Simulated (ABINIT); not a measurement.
# Bands of GaN along high-symmetry lines

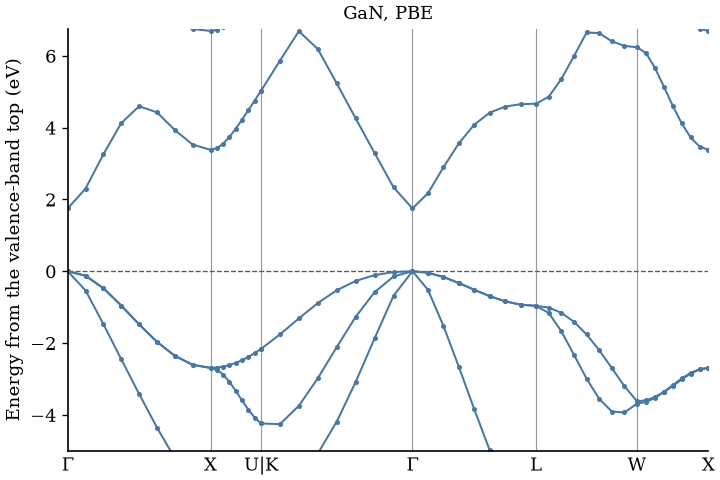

GaN in the cubic space group F4̄3m, with a = 4.507 Å. These bands were taken from a PBE calculation by ABINIT (a plane-wave cutoff of 1225 eV). Dots are the computed points. Zero is the top of the valence band.

Both band edges lie at Γ on this path. The smallest gap on the path, 1.75 eV, is a vertical one to within 0.01 eV. PBE as a rule gives too small a gap, so the measured one is probably larger.

| point | highest filled (eV) | lowest empty (eV) | difference (eV) |
| --- | --- | --- | --- |
| Γ | 0.00 | 1.75 | 1.75 |
| X | −2.69 | 3.38 | 6.07 |
| U | −2.16 | 5.02 | 7.19 |
| K | −2.16 | 5.02 | 7.19 |
| L | −0.96 | 4.67 | 5.63 |
| W | −3.62 | 6.24 | 9.86 |

Wall times in the study that this comes from, which may hold more runs than are used here (ABINIT, PBE, GaN, 2 atoms, cutoff 45 Ha), all on 8 MPI ranks of Intel Xeon 6975P-C (Granite Rapids), shared host:

| run | k-mesh | wall time |
| --- | --- | --- |
| SCF | 8×8×8 | 7.5 s |
| bands | – | 5.1 s |

Each time is that of one step. Some steps read the files of earlier runs, which need not all be listed here.
